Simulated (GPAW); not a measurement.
## GdN: parallel, opposed and spinless runs

A self-consistent run ends on one state, which hangs on the start. Several orders of GdN are started in GPAW and their energies compared.

Calculated with GPAW 26.7.0; PBE with U = 6 eV on Gd f; plane waves with GPAW's PAW setups, scalar-relativistic.

The database entry behind the starting cell differs from later determinations by our own check (about 0.3 % long), so it need not match the best structure at ambient conditions.

## (1) Set-up

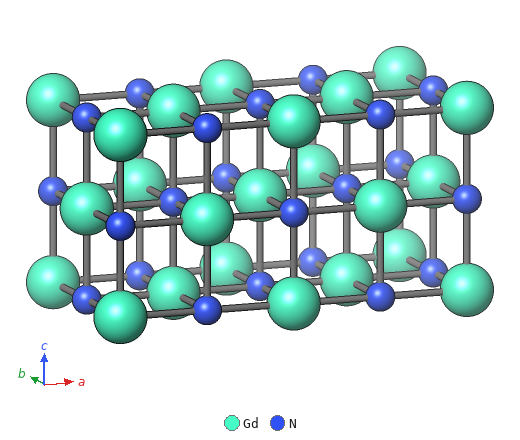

The starting structure, seen slightly off an axis (gadolinium teal, nitrogen blue). 2×1×1 cells are drawn. This picture shows the conventional cell, with its axes. Some periodic images of atoms are drawn too.

Coordinates:

```cif
data_structure
_symmetry_space_group_name_H-M 'Fm-3m'
_symmetry_Int_Tables_number 225
_cell_length_a 4.9990
_cell_length_b 4.9990
_cell_length_c 4.9990
_cell_angle_alpha 90.000
_cell_angle_beta 90.000
_cell_angle_gamma 90.000
_cell_volume 124.93
loop_
_atom_site_label
_atom_site_type_symbol
_atom_site_symmetry_multiplicity
_atom_site_Wyckoff_symbol
_atom_site_fract_x
_atom_site_fract_y
_atom_site_fract_z
_atom_site_occupancy
Gd1 Gd 4 a 0.00000 0.00000 0.00000 1
N1 N 4 b 0.50000 0.00000 0.00000 1
```

## (2) Start 1: ferro +

The parallel start comes first: it fits the smallest cell, keeps the most symmetry and shows whether parallel moments form. A Hubbard U of customary size acts on the open shell; it was not fitted to this crystal.

The input, order1.py:

```python
import json
import numpy as np
from ase import Atoms
from ase.parallel import paropen, parprint
from gpaw import GPAW

atoms = Atoms(['Gd', 'N'],
    cell=[[0.0, 2.4995, 2.4995],
         [2.4995, 0.0, 2.4995],
         [2.4995, 2.4995, 0.0]],
    scaled_positions=[[0.0, 0.0, 0.0],
         [0.5, 0.5, 0.5]],
    pbc=True,
    magmoms=[7.0, 0.0])
atoms.calc = GPAW(mode={'name': 'pw', 'ecut': 700},
    xc='PBE',
    kpts={'size': (8, 8, 8), 'gamma': True},
    occupations={'name': 'fermi-dirac', 'width': 0.05},
    convergence={'density': 1e-05, 'energy': 1e-05},
    maxiter=200,
    setups={'Gd': ':f,6.0'},
    symmetry={'tolerance': 1e-4},
    txt='order1.txt')
e = atoms.get_potential_energy(force_consistent=True)
res = {'free_energy': e, 'energy_sigma0': atoms.get_potential_energy(), 'fermi_energy': atoms.calc.get_fermi_level()}
res['moments'] = atoms.get_magnetic_moments().tolist()
res['total'] = atoms.get_magnetic_moment()
parprint('site moments (muB):', np.round(res['moments'], 3))
parprint(f"total moment: {res['total']:.3f} muB")
parprint(f'free energy: {e:.6f} eV')
atoms.calc.write('order1.gpw')
n = atoms.calc.get_pseudo_density()
up, down = (atoms.calc.get_pseudo_density(spin=i) for i in (0, 1))
np.savez('grids.npz', density=n, spin=up - down)
with paropen('results.json', 'w') as f:
    json.dump(res, f)
```

Command:

```
$ OMP_NUM_THREADS=1 mpirun -n 4 gpaw python order1.py > order1.log
```

Then come: start 2: antiferro q=(0,1/2,1/2) +-; run 3 (antiferro q=(0,0,1/2) +-); run 4 (no spin polarisation); the states side by side. Settings of the main run: cutoff 700 eV, 8×8×8 k-mesh, fermi-dirac occupations, smearing width 0.05 eV, mesh matched on, collinear spin, starting moments 7 0 μB.

Q: Predict the largest site moment.

The site moments add up to 6.88 μB, near the cell's 7.00 μB; the rest lies between the atoms. The lowest state found is ferromagnetic, reached from the start ferro +, with moments up to 6.94 μB. The next state costs 8.0 meV a seeded atom.

| Property | Result |
| --- | --- |
| lowest state found | ferromagnetic (started as ferro +) |
| largest site moment | 6.94 μB |
| next state | antiferromagnetic, 7.99 meV a seeded atom higher |
| run without spin seeds, over the lowest | 12377 meV a seeded atom |

Under a U a spinless open shell is left with part-filled orbitals, which the U penalises, so its energy is no clean measure of what the moments gain. Only 4 starts are shown; other collinear patterns, canted and longer-period orders are not. The f shell is half filled, so the spin-only picture is fair.

Measured cost of this study's runs, whether or not they are used above (GPAW, whole script, PBE+U, GdN, cutoff 700 eV), all on 4 MPI ranks of Intel Xeon Platinum 8488C (Sapphire Rapids), shared host:

| atoms | k-mesh | runs | wall time |
| --- | --- | --- | --- |
| 2 | 8×8×8 | 2 | 11 to 18 s each |
| 4 | 8×4×8 | 1 | 4 min |
| 4 | 8×8×4 | 1 | 92 s |

[Logs and program files are shortened in this print: banners, set-up blocks, solver, clock and traceback lines can be left out without a mark of their own.]

[Logs are printed without paths, hosts, clocks, repeated set-up lines and the standing remarks that a program may print on its own settings, such as how far it seeks lower states.]

[Hosts, paths, dates, database ids (printed as entryN), source tags and the programs' standing remarks are cut or masked in the printed files.]

[Where a cell is said to come from a database of computed structures, the database is the Materials Project.]
